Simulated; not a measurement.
# LuVO₃: which moments are parallel?

LuVO₃ in the orthorhombic space group Pnma. Collinear spins, PBEsol+U. Red arrows stand for moments up, blue ones for moments down; the arrows' direction in space is only a way to draw them. Other atoms are drawn small. Thin lines mark a cell that repeats in the calculation.

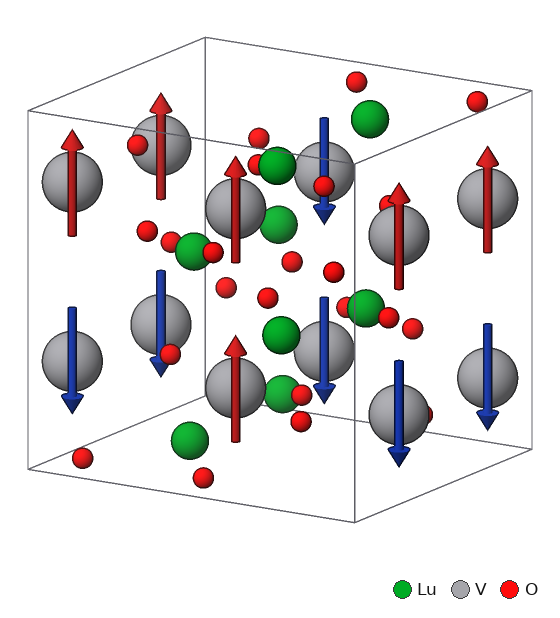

The V atoms carry 1.52 μB each, as the program attributes them to the atoms. Counted once each, as many moments point up as down, so the order is antiferromagnetic; the picture shows some atoms more than once. One run doesn't tell whether another order has a lower energy.

The run (SCF, PBEsol+U, spin-polarised, LuVO3, 40 atoms, k-mesh 3×4×6, cutoff 420 eV) took 19 s on 1 × NVIDIA GB200 (shared by up to 2 runs) with 32 threads of Arm Neoverse V2, shared host.
